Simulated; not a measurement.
# TiPd₃ seen along its three axes

TiPd₃, hexagonal, space group P6₃/mmc (No. 194); a = 5.469 Å and c = 8.931 Å. The picture shows the structure after relaxing cell and atoms with PBEsol.

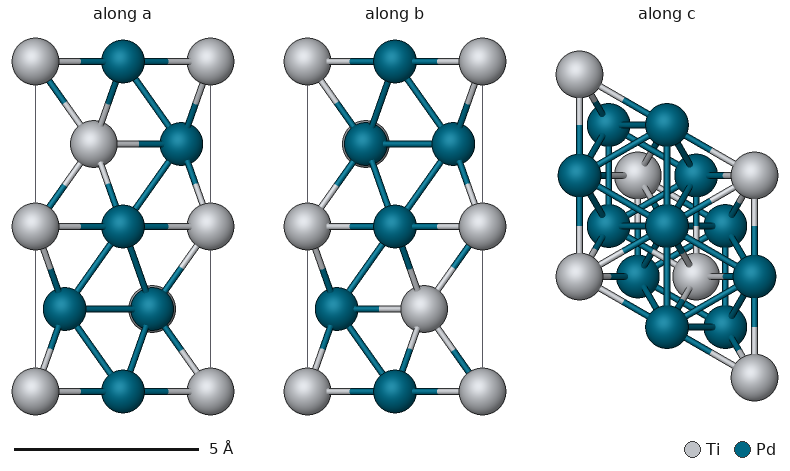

Down c the outline of the cell is a rhombus with angles of 60° and 120°, 5.47 Å on a side. The other two views show the cell's height c = 8.93 Å.

Atoms that lie behind one another merge in such a view: the 35 balls drawn show at 13 places down a, 13 places down b and 17 places down c.

The run says nothing on whether this crystal structure is the stable one.

The run (cell relaxation, PBEsol, TiPd3, 16 atoms, k-mesh 8×8×5, cutoff 420 eV) took 93 s on 4 threads of Arm Neoverse V1, shared host.
